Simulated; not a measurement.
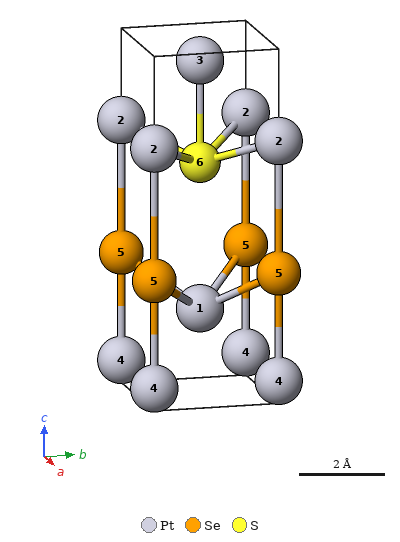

*The structure as given in the input (ball-and-stick view of the cell of the calculation, seen slightly off an axis; atoms are numbered from 1 in the order of the input).*

## Pt4SeS: single-point calculation

System: Pt4SeS (6 atoms in the cell).
Method: DFT PBE, scalar-relativistic, plane waves, PAW, no spin polarisation.

The structure was made by swapping elements on the sites of another compound; it need not be a known phase. It belongs to a series of runs on one base structure; here: Ta replaced by Pt, lengths x 0.910, a random strain and shift of atoms within the space group. Figures and captions count atoms from 1; the log counts them from 0 in places.

**Input**
```yaml
crystal:
  lattice:
    - [3.0519242832, 0.0, 0.0]
    - [0.0, 3.0519242832, 0.0]
    - [0.0, 0.0, 8.6341099282]
  atoms:
    - { symbol: Pt, position: [0.5, 0.5, 0.2389961682] }
    - { symbol: Pt, position: [0.0, 0.0, 0.7404097504] }
    - { symbol: Pt, position: [0.5, 0.5, 0.9384190343] }
    - { symbol: Pt, position: [0.0, 0.0, 0.0636041979] }
    - { symbol: Se, position: [0.0, 0.0, 0.3673520485] }
    - { symbol: S, position: [0.5, 0.5, 0.6512178006] }
basis:
  ecutwfc: 420
kpoints:
  mp_grid: { grid: [6, 6, 2] }
hamiltonian:
  xc: pbe
scf:
  occupations: { method: gaussian, width: 0.1 }
output:
  forces: true
  stress: true
  eigenvalues: true
```

Command:
```bash
dft run input.yaml --threads 1 --pin off --max-ram 1331MiB --backend cpu --events-out ev --progress --plain --runs-dir out
```

**What the program printed**
```
Engine: dft, aarch64-unknown-linux-gnu
Pseudopotentials: kind: paw
Pseudopotential: Pt, paw, valence charge 18, recommended cutoff 420 eV (normal), Pt.paw
Pseudopotential: Se, paw, valence charge 16, recommended cutoff 420 eV (normal), Se.paw
Pseudopotential: S, paw, valence charge 6, recommended cutoff 420 eV (normal), S.paw
Functional definition: PBE
  parameter kappa = 0.804
  parameter beta = 0.06672455060314922
  exchange = pbe_x(kappa = kappa, mu = beta*pi^2/3)
  correlation = pbe_c(beta = beta)
Crystal: 6 atoms, lattice volume = 80.420 Å³
Basis set: ecut = 420 eV, 1549 PW (Γ), exchange–correlation on 48×48×120 points (8 copies of the dense FFT grid, shifted against one another)
Bands: 57, of which v1, the nominal top of the filled ones, is band 47 counted from 1 (46 counted from 0)
Symmetry: 8 space group operations
Space group: P4mm (ITA 99), of the structure as read, at distance tolerance 4.3e-5 Å
k-points: 20 of 72
Non-local potential: Pt, projectors of the file, l = 0: 3, l = 1: 2, l = 2: 2, l = 3: 1
Non-local potential: Se, projectors of the file, l = 0: 2, l = 1: 2, l = 2: 3, l = 3: 1
Non-local potential: S, projectors of the file, l = 0: 2, l = 1: 2, l = 2: 2
PAW form: soft (Blöchl's): semilocal exchange-correlation on the pseudo side does not see the compensation charge
PAW one-centre angular grid: Pt, 590 points (default); XC on 64 Gauss nodes
PAW one-centre angular grid: Se, 590 points (default); XC on 64 Gauss nodes
PAW one-centre angular grid: S, 110 points (default); XC on 64 Gauss nodes
Initial density: superposition of atomic densities (neutral atoms: chi_scale 0, normalization atom), corrected by the library's trained network
Initial wavefunctions: pseudopotential atomic-orbital guess
Functional: x = pbe(κ = 0.804, μ = 0.2195149727645171), c = pbe(β = 0.06672455060314922)
SCF iter   1: F=—  HF=-56457.551529 eV  |F-HF|=—  |Δ(HF+E_count)|=         —  Δρ=1.70e-2  dr2=1.09e0  ethr=1.77e-3  ⟨swp⟩=6.0  Hψ=4319  notcnv=0  defer=11
preconditioner: auto → Kerker (q_TF=auto, 2.800 Å⁻¹)  [metal: Δε(μ)=0.094 eV  Ē_g=10.710 eV  σ=0.100 eV  W_gap=0.48  n_scr=26 (ndim 8)  ℏωp=29.9 eV  f_vac=0.000  D(μ)=2.22/eV (n_scr^D=18)]
SCF iter   2: F=—  HF=-56457.501642 eV  |F-HF|=—  |Δ(HF+E_count)|=   4.99e-2  Δρ=9.26e-3  dr2=4.84e-1  ethr=1.16e-3  ⟨swp⟩=1.0  Hψ=1320  notcnv=0  defer=14
SCF iter   3: F=—  HF=-56457.464596 eV  |F-HF|=—  |Δ(HF+E_count)|=   3.70e-2  Δρ=2.29e-3  dr2=4.51e-2  ethr=5.15e-4  ⟨swp⟩=1.8  Hψ=1106  notcnv=0  defer=16
SCF iter   4: F=—  HF=-56457.460238 eV  |F-HF|=—  |Δ(HF+E_count)|=   4.36e-3  Δρ=9.46e-4  dr2=1.52e-3  ethr=4.80e-5  ⟨swp⟩=1.7  Hψ=1150  notcnv=0  defer=24
SCF iter   5: F=—  HF=-56457.459982 eV  |F-HF|=—  |Δ(HF+E_count)|=   2.56e-4  Δρ=4.13e-4  dr2=2.88e-4  ethr=1.61e-6  ⟨swp⟩=2.0  Hψ=1691  notcnv=0  defer=26
SCF iter   6: F=—  HF=-56457.459939 eV  |F-HF|=—  |Δ(HF+E_count)|=   4.31e-5  Δρ=1.59e-4  dr2=3.84e-5  ethr=3.07e-7  ⟨swp⟩=2.0  Hψ=1588  notcnv=0  defer=26
SCF iter   7: F=—  HF=-56457.459960 eV  |F-HF|=—  |Δ(HF+E_count)|=   2.12e-5  Δρ=5.01e-5  dr2=4.34e-6  ethr=4.08e-8  ⟨swp⟩=2.0  Hψ=1710  notcnv=0  defer=53
SCF iter   8: F=—  HF=-56457.459960 eV  |F-HF|=—  |Δ(HF+E_count)|=   3.13e-7  Δρ=1.29e-5  dr2=2.55e-7  ethr=4.62e-9  ⟨swp⟩=2.0  Hψ=1560  notcnv=0  defer=53
SCF iter   9: F=-56457.459960 eV  HF=-56457.459960 eV  |F-HF|=1.43e-8  |Δ(HF+E_count)|=   2.27e-8  Δρ=3.36e-6  dr2=2.08e-8  ethr=1.06e-10  ⟨swp⟩=10.0  Hψ=4839  notcnv=0
SCF 1 converged in 9 iterations: F = -56457.459960 eV  dr2 = 2.08e-8
  greatest PAW one-centre occupation: 1.000 electrons in one spin orbital (limit 2), on the Pt atom at site 3 (counted from 0), in its partial waves of l = 0
SCF converged after 9 iterations
Free energy (F): -56457.459960 eV
Harris-Foulkes:  -56457.459960 eV  (|F-HF|=1.43e-8)
Internal energy: -56457.450353 eV  (E = F + TS)
E sigma→0 (E₀):  -56457.455156 eV
Entropy (-TS):   -0.009607 eV (-1.601 meV/atom)
Fermi energy:    24.147386 eV
--- Per-component energies (eV) ---
  E_band       = -622.948338
  E_kinetic    = 2835.813974
  E_local      = -10650.701370  (includes V_loc(G=0)·N_el)
  E_nonlocal   = 240.853950
  E_hartree    = 4663.559209
  E_xc         = -1268.517968
  E_vxc        = -1424.245911  (∫ρ·V_xc dr)
  E_paw        = -40335.551830  (= ΣΔE_a)
  E_vpaw       = -951.781646  (= ΣTr[D̂ρ^β])
  E_aug_tail   = 0.000220  (compensation charges beyond the density's cutoff)
  E_ewald      = -11942.906537
  E_smearing   = -0.009607  (= −TS)
  E_closure    = 0.000000  (closes the sum)
  Σ components = -56457.459960   (vs F -56457.459960, Δ=0.00e0)
--- Forces (eV/Å), atoms counted from 1 ---
  atom   1  Pt     0.00000000    -0.00000000     1.90577473
  atom   2  Pt    -0.00000000     0.00000000    -0.00094375
  atom   3  Pt    -0.00000000    -0.00000000    -6.98899994
  atom   4  Pt     0.00000000     0.00000000     4.33143099
  atom   5  Se     0.00000000     0.00000000     2.41105591
  atom   6  S     -0.00000000    -0.00000000    -1.65820120
  max |Σ_I F_I| component: 1.17e-4 eV/Å
--- Stress (GPa, compression-positive) ---
       94.419404      -0.000000       0.000000
       -0.000000      94.419404      -0.000000
        0.000000      -0.000000      65.608803
  P = ⅓ Tr σ = 84.8159 GPa (848.159 kbar)
--- Band table (eV; the first three rows and the last of 20) ---
  k-point 0: bands = ["-75.5625", "-75.5321", "-75.0360", "-74.8656", "-29.9427", "-29.9427", "-29.9199", "-29.9199", "-29.9141", "-29.6810", "-29.5602", "-29.5602", "-29.5374", "-29.2121", "-28.8796", "-28.8796", "-25.5639", "-25.5579", "-25.5579", "-25.5518", "-25.5448", "6.2653", "7.0348", "13.0564", "15.1238", "15.1240", "15.8435", "16.8064", "17.1719", "17.8671", "17.8836", "18.3883", "18.3883", "18.5708", "18.5708", "19.4293", "19.4293", "19.5341", "20.3469", "20.4177", "20.4177", "20.6182", "22.0027", "22.1094", "23.1880", "23.1880", "24.2119", "24.3936", "25.2878", "25.2878", "26.5839", "27.8599", "28.5686", "30.8955", "32.7455", "32.7455", "32.8410"]
  k-point 1: bands = ["-75.5625", "-75.5321", "-75.0360", "-74.8656", "-29.9427", "-29.9427", "-29.9199", "-29.9199", "-29.9142", "-29.6809", "-29.5601", "-29.5601", "-29.5374", "-29.2122", "-28.8797", "-28.8797", "-25.5639", "-25.5579", "-25.5579", "-25.5518", "-25.5448", "6.3401", "6.9316", "13.4384", "14.3548", "15.1270", "16.2411", "16.7859", "17.2744", "17.8840", "17.8914", "18.2475", "18.2475", "18.8055", "18.8055", "19.4317", "19.4317", "19.5312", "20.2221", "20.2221", "20.3499", "20.4260", "22.0967", "22.4247", "23.4899", "23.4899", "24.1653", "24.3927", "25.0369", "25.0369", "25.2893", "28.2769", "29.9307", "30.9269", "31.7996", "33.1980", "33.6465"]
  k-point 2: bands = ["-75.5616", "-75.5313", "-75.0266", "-74.8739", "-29.9691", "-29.9604", "-29.9343", "-29.9298", "-29.9129", "-29.6967", "-29.5552", "-29.5441", "-29.5220", "-29.1724", "-28.9281", "-28.9048", "-25.5635", "-25.5592", "-25.5589", "-25.5495", "-25.5439", "6.6536", "7.3943", "13.4656", "15.4275", "15.4982", "15.7295", "16.1877", "16.5782", "17.2342", "17.5474", "18.0954", "18.2611", "18.3660", "18.9227", "19.1351", "19.4218", "19.6062", "20.2550", "20.3387", "20.7473", "21.5457", "21.9716", "22.3277", "22.4444", "22.8256", "23.8707", "24.7263", "25.1046", "25.6724", "26.6491", "29.2119", "29.6047", "30.7315", "32.4251", "32.7955", "33.3704"]
  k-point 19: bands = ["-75.5558", "-75.5261", "-74.9850", "-74.9066", "-30.0653", "-30.0653", "-30.0166", "-30.0166", "-29.8835", "-29.7160", "-29.7160", "-29.6470", "-29.4324", "-29.3216", "-28.8453", "-28.8453", "-25.5591", "-25.5587", "-25.5587", "-25.5455", "-25.5349", "8.4587", "9.0808", "15.3048", "15.3048", "15.6321", "15.8360", "16.0126", "16.0126", "17.4147", "17.4147", "17.8360", "17.9332", "17.9332", "18.1751", "20.1888", "20.1888", "20.4171", "20.6539", "21.7131", "21.7271", "21.8033", "21.8293", "22.3485", "22.3847", "23.8724", "24.5280", "24.5280", "24.5509", "25.6762", "26.0518", "27.8561", "27.8561", "29.5551", "29.5551", "29.9876", "30.4517"]
```

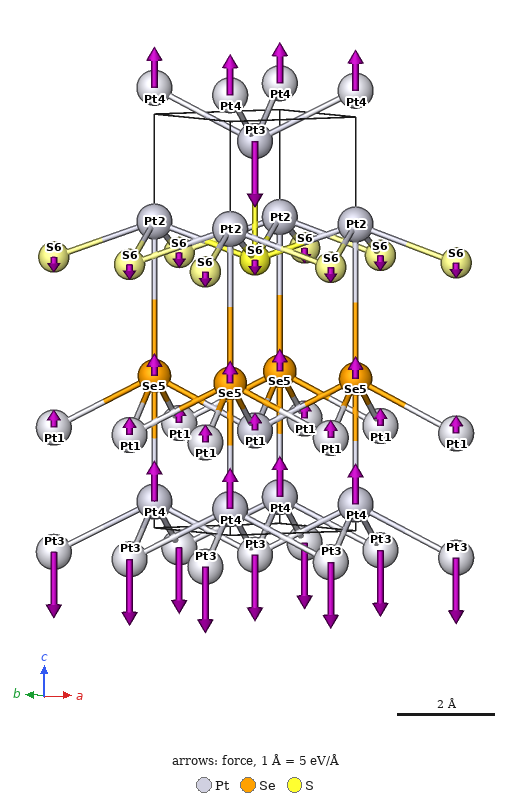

*Forces on the atoms as pink arrows (ball-and-stick view of the cell of the calculation, seen at an oblique angle; neighbours outside the cell are drawn fainter; atoms are numbered from 1 in the order of the input).*

The largest act on Pt3 (6.99 eV/Å); Pt4 (4.33 eV/Å); Se5 (2.41 eV/Å). The geometry is not a stationary point of this energy.

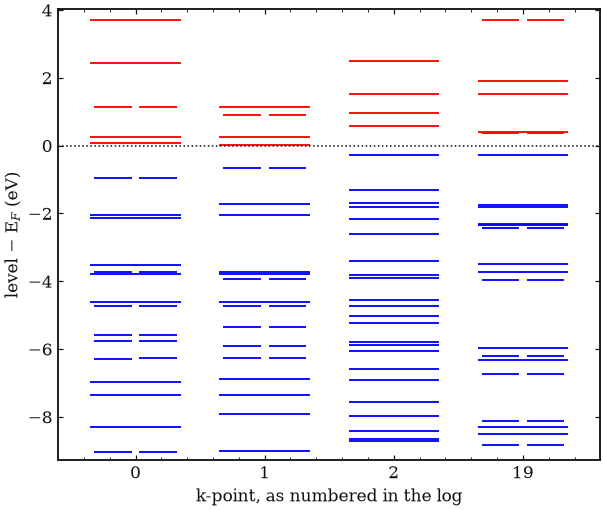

*Kohn–Sham levels near the Fermi level (dotted) at the few k-points that the log prints; levels within 0.02 eV of each other stand side by side.*

The system is metallic on the full mesh.

**Key numbers**

- outcome: converged
- space group (tolerance 0.01 Å): P4mm (99)
- electrons treated: 94
- free energy: −56457.4600 eV
- Fermi energy: 24.147 eV
- gap on the k-point mesh: none (metallic)
- pressure: 84.82 GPa
- largest force (length of the vector): 6.989 eV/Å
- hardware: 1 thread of an Arm (aarch64) CPU, shared host
- wall time: 8.9 s
- peak memory: 0.35 GiB

Spin–orbit coupling is left out, which matters for Pt. The cell is under a pressure of 85 GPa at this level, so it is not at its equilibrium volume.
